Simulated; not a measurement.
# LaRhO3 (Pnma): band gap by G0W0 on HSE06

Aim: the quasiparticle gap of LaRhO3 (Pnma), starting from HSE06.

Calculated with the unnamed code; HSE06, then G0W0 on it, plane waves, PAW.

### Step 1. Set-up

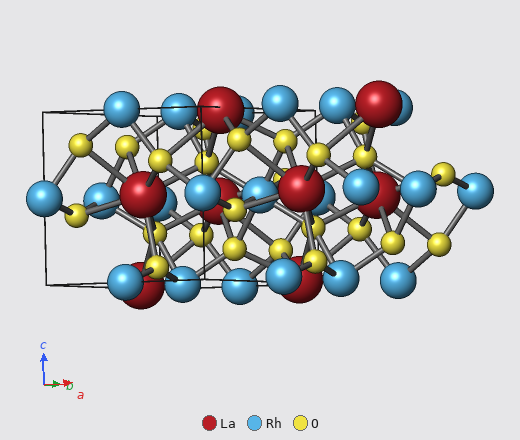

The cell as given, slightly off an axis (lanthanum red, rhodium blue, oxygen yellow). 2×1×1 cells are drawn. Some periodic images of atoms are drawn too.

The cell and positions come from the Crystallography Open Database and are kept as given unless a step says otherwise. Spin-orbit coupling is left out unless a step names it. The default PAW set here is soft_2. Its files were made with PBE.

### Step 2. The starting point: HSE06

HSE06 mixes in a quarter of exact exchange at short range.

This step: DFT, HSE06, plane waves, PAW.

File input.yaml:

```yaml
crystal:
  lattice:
    - [5.7005, 0.0, 0.0]
    - [0.0, 7.8968, 0.0]
    - [0.0, 0.0, 5.5242]
  atoms:
    - { symbol: La, position: [0.44296, 0.25, 0.51397] }
    - { symbol: La, position: [0.05704, 0.75, 0.01397] }
    - { symbol: La, position: [0.94296, 0.25, 0.98603] }
    - { symbol: La, position: [0.55704, 0.75, 0.48603] }
    - { symbol: Rh, position: [0.0, 0.0, 0.5] }
    - { symbol: Rh, position: [0.5, 0.0, 0.0] }
    - { symbol: Rh, position: [0.5, 0.5, 0.0] }
    - { symbol: Rh, position: [0.0, 0.5, 0.5] }
    - { symbol: O, position: [0.2022, 0.0475, 0.803] }
    - { symbol: O, position: [0.2978, 0.9525, 0.303] }
    - { symbol: O, position: [0.7022, 0.4525, 0.697] }
    - { symbol: O, position: [0.7978, 0.5475, 0.197] }
    - { symbol: O, position: [0.7978, 0.9525, 0.197] }
    - { symbol: O, position: [0.7022, 0.0475, 0.697] }
    - { symbol: O, position: [0.2978, 0.5475, 0.303] }
    - { symbol: O, position: [0.2022, 0.4525, 0.803] }
    - { symbol: O, position: [0.0204, 0.25, 0.4082] }
    - { symbol: O, position: [0.4796, 0.75, 0.9082] }
    - { symbol: O, position: [0.5204, 0.25, 0.0918] }
    - { symbol: O, position: [0.9796, 0.75, 0.5918] }
kpoints:
  mp_grid: { grid: [4, 2, 4] }
  band_path:
    path:
      - [0.0, 0.0, 0.0]
      - [0.5, 0.0, 0.0]
      - [0.5, 0.5, 0.0]
      - [0.0, 0.5, 0.0]
      - [0.0, 0.0, 0.5]
      - [0.5, 0.0, 0.5]
      - [0.5, 0.5, 0.5]
      - [0.0, 0.5, 0.5]
      - [0.0, 0.3, 0.0]
    npoints: 1
hamiltonian:
  xc: hse06
scf:
  occupations: { method: fixed }
  n_extra_bands: 10
output:
  eigenvalues: true
```

Run with:

```
$ dft run input.yaml --threads 24 --pin off --max-ram 82944MiB --backend cuda --events-out ev --progress --plain --runs-dir out --devices 1 --max-vram 78GiB
```

Numbers of over 12 decimals in the logs are rounded to 6 here.

Output:

```text
scf.n_extra_bands = 10 over 92 filled bands (N_el = 184.0): the run solves 102 bands
GPUs: using 1 of 1 available (devices: 1).
Engine: dft, aarch64-unknown-linux-gnu
Pseudopotentials: kind: paw
Pseudopotential: La, paw, valence charge 11, recommended cutoff 420 eV (normal), La.paw
Pseudopotential: Rh, paw, valence charge 17, recommended cutoff 420 eV (normal), Rh.paw
Pseudopotential: O, paw, valence charge 6, recommended cutoff 420 eV (normal), O.paw
Functional definition: HSE06
  parameter a = 0.25
  parameter omega = 0.11/bohr
  exchange = pbe_x - a*pbe_x_sr(omega) + a*exact_x_sr(omega)
  correlation = pbe_c
davidson cushion auto → on  (no smearing: the cushion is to keep the highest requested band from converging to the state above it; pin scf.eigensolver.cushion to override)
[...]
Crystal: 20 atoms, lattice volume = 248.676 Å³
Basis set: ecut = 420 eV, 4875 PW (Γ)
Bands: 102, of which v1, the nominal top of the filled ones, is band 92 counted from 1 (91 counted from 0)
Symmetry: 8 space group operations
Space group: Pnma (ITA 62), of the structure as read, at distance tolerance 6.3e-5 Å
k-points: 18 of 32
Non-local potential: La, projectors of the file, l = 0: 3, l = 1: 2, l = 2: 2, l = 3: 3
Non-local potential: Rh, projectors of the file, l = 0: 3, l = 1: 2, l = 2: 2, l = 3: 1
Non-local potential: O, projectors of the file, l = 0: 2, l = 1: 2, l = 2: 1
PAW form: soft (Blöchl's): semilocal exchange-correlation on the pseudo side does not see the compensation charge
PAW frozen core: La, regenerated for the run's functional, and the local potential with it (the file was generated under x = pbe(κ = 0.804, μ = 0.219515), c = pbe(β = 0.066725))
PAW frozen core: Rh, regenerated for the run's functional, and the local potential with it (the file was generated under x = pbe(κ = 0.804, μ = 0.219515), c = pbe(β = 0.066725))
PAW frozen core: O, regenerated for the run's functional, and the local potential with it (the file was generated under x = pbe(κ = 0.804, μ = 0.219515), c = pbe(β = 0.066725))
PAW one-centre angular grid: La, 590 points (default); XC on 64 Gauss nodes
PAW one-centre angular grid: Rh, 590 points (default); XC on 64 Gauss nodes
PAW one-centre angular grid: O, 110 points (default); XC on 96 Gauss nodes
Initial density: superposition of atomic densities (neutral atoms: chi_scale 0, normalization atom), corrected by the library's trained network
Initial wavefunctions: pseudopotential atomic-orbital guess
[...]
Functional: x = pbe(κ = 0.804, μ = 0.219515), c = pbe(β = 0.066725), warm-up for x = pbe(κ = 0.804, μ = 0.219515) + 0.25 (exact − pbe) at short range (hse, ω = 0.207870 Å⁻¹), c = pbe(β = 0.066725); HSE06 as pw.x's `hse` composes it (authors' and Libxc's form: `xc: wpbeh`)
SCF iter   1: F=—  HF=-57433.698675 eV  |F-HF|=—  |Δ(HF+E_count)|=         —  Δρ=7.67e-3  dr2=3.38e-2  ethr=1.77e-3  ⟨swp⟩=5.1  Hψ=8869  notcnv=0
preconditioner: auto → none  [insulator: Δε(μ)=0.605 eV  Ē_g=10.196 eV  n_scr=66 (ndim 8)  ℏωp=28.3 eV  f_vac=0.000]
SCF iter   2: F=—  HF=-57433.711655 eV  |F-HF|=—  |Δ(HF+E_count)|=   1.30e-2  Δρ=3.71e-3  dr2=1.27e-2  ethr=1.83e-5  ⟨swp⟩=6.2  Hψ=6928  notcnv=0  defer=4
[...]
SCF iter   6: F=-57433.710821 eV  HF=-57433.710827 eV  |F-HF|=6.68e-6  |Δ(HF+E_count)|=   5.27e-6  Δρ=9.52e-5  dr2=1.40e-5  ethr=4.81e-8  ⟨swp⟩=6.4  Hψ=5225  notcnv=0  defer=27
SCF 1 stopped early in 6 iterations: F = -57433.710821 eV  dr2 = 1.40e-5
  greatest PAW one-centre occupation: 1.000 electrons in one spin orbital (limit 2), on the Rh atom at site 7 (counted from 0), in its partial waves of l = 0
[...]
hybrid outer 1: dexx = +4.165e-1 eV, tail = 1.72e-3 eV
[...]
hybrid outer 2: dexx = +4.966e-4 eV, tail = 3.24e-6 eV, Δε = 1.79e-2 eV (about 8.50e-4 eV left of the loop's levels)
[...]
SCF 4 converged in 3 iterations: F = -57458.903123 eV  dr2 = 2.08e-8
hybrid outer 3: dexx = +5.859e-7 eV, tail = 5.08e-8 eV, Δε = 6.21e-4 eV (about 9.74e-5 eV left of the loop's levels)
[...]
E sigma→0 (E₀):  -57458.903123 eV
Fermi energy:    12.741641 eV
--- Per-component energies (eV) ---
  E_band       = -960.983585
  E_kinetic    = 5176.433335
  E_local      = -13721.507109  (includes V_loc(G=0)·N_el)
  E_nonlocal   = 2358.941923
  E_hartree    = 5102.853851
  E_xc         = -1870.514929
  E_vxc        = -2256.385629  (∫ρ·V_xc dr)
  E_exx        = -572.811540  (= α·E_x^exact, valence–valence)
  E_paw        = -37824.893958  (= ΣΔE_a)
  E_vpaw       = -1578.597958  (= ΣTr[D̂ρ^β])
  E_aug_tail   = 0.034022  (compensation charges beyond the density's cutoff)
  E_ewald      = -16104.363323
  E_core_change = -3.075396  (= ΣΔE_core)
  E_smearing   = -0.000000  (= −TS)
  E_closure    = 0.000000  (closes the sum)
  Σ components = -57458.903123   (vs F -57458.903123, Δ=0.00e0)
--- Band table (eV; the first three rows and the last of 18) ---
  k-point 0: bands = ["-70.1570", "-70.1570", "-70.1568", "-70.1568", "-36.6780", "-36.6779", "-36.6737", "-36.6735", "-36.6605", "-36.6596", "-36.6573", "-36.6566", "-36.6353", "-36.6334", "-36.6329", "-36.6311", "-20.3907", "-20.3214", "-20.2463", "-20.1987", "-8.1180", "-7.5954", "-7.5072", "-7.5067", "-7.4190", "-7.3939", "-7.0302", "-7.0210", "-6.8556", "-6.7995", "-6.6201", "-6.5769", "-3.1590", "-3.1097", "-3. [...]
  k-point 1: bands = ["-70.1570", "-70.1569", "-70.1569", "-70.1568", "-36.6779", "-36.6779", "-36.6736", "-36.6735", "-36.6600", "-36.6592", "-36.6577", "-36.6570", "-36.6351", "-36.6337", "-36.6327", "-36.6314", "-20.3686", "-20.3061", "-20.2628", "-20.2157", "-7.9700", "-7.8459", "-7.6830", "-7.4326", "-7.2679", "-7.2216", "-7.1717", "-7.0952", "-6.8445", "-6.8128", "-6.7401", "-6.6568", "-3.0924", "-3.0364", "-3. [...]
  k-point 2: bands = ["-70.1570", "-70.1570", "-70.1569", "-70.1569", "-36.6778", "-36.6778", "-36.6735", "-36.6735", "-36.6589", "-36.6589", "-36.6581", "-36.6581", "-36.6344", "-36.6344", "-36.6321", "-36.6321", "-20.3189", "-20.3189", "-20.2558", "-20.2558", "-7.8961", "-7.8961", "-7.5878", "-7.5878", "-7.3096", "-7.3096", "-7.0497", "-7.0497", "-6.9257", "-6.9257", "-6.7432", "-6.7432", "-3.0048", "-3.0048", "-2. [...]
  k-point 17: bands = ["-70.1569", "-70.1569", "-70.1569", "-70.1569", "-36.6757", "-36.6757", "-36.6757", "-36.6757", "-36.6586", "-36.6586", "-36.6586", "-36.6586", "-36.6331", "-36.6331", "-36.6331", "-36.6331", "-20.2857", "-20.2857", "-20.2857", "-20.2857", "-7.9477", "-7.9477", "-7.9477", "-7.9477", "-7.0631", "-7.0631", "-7.0631", "-7.0631", "-6.7666", "-6.7666", "-6.7666", "-6.7666", "-2.8722", "-2.8722", "-2 [...]
```

Elapsed: 26 s, on 1 × NVIDIA GB200 (shared by 2 runs) with 24 threads of Arm Neoverse V2, shared host; peak memory 2.7 GiB; 4.8 min of CPU time.

Numbers from this step:

```
gap                     : 2.133 eV
valence top at          : Γ
conduction bottom at    : Γ
least direct gap        : 2.133 eV
exact-exchange fraction : 0.25
```

Over mesh and listed points the gap is 2.133 eV, direct, at k = Γ.

(Continued in part 2 of 2.)

[Paths, hosts, dates, memory and timing lines, banners, echoed tables and standing remarks are left out of the program output.]

[Logs are printed without paths, hosts, clocks, repeated set-up lines and the standing remarks that a program may print on its own settings, such as how far it seeks lower states.]

[Runs of the session that timed out or met a known fault of the program may be left out.]

[Cells called generated may have been cut or substituted from an entry of the Crystallography Open Database or the Materials Project.]

[Hosts, paths, dates, database ids (printed as entryN), source tags and the programs' standing remarks are cut or masked in the printed files.]

[Where an RPA ε∞ is given, it is that of the G0W0 mesh and is not shown converged in it. Names of k-points follow the symmetry that the program found, which can be lower than the space group named. Band edges on a path are those of the sampled points; other points can move an edge, and change direct to indirect where valleys lie close.]

[Hybrid gaps are those of their k-mesh and are not shown converged in it.]
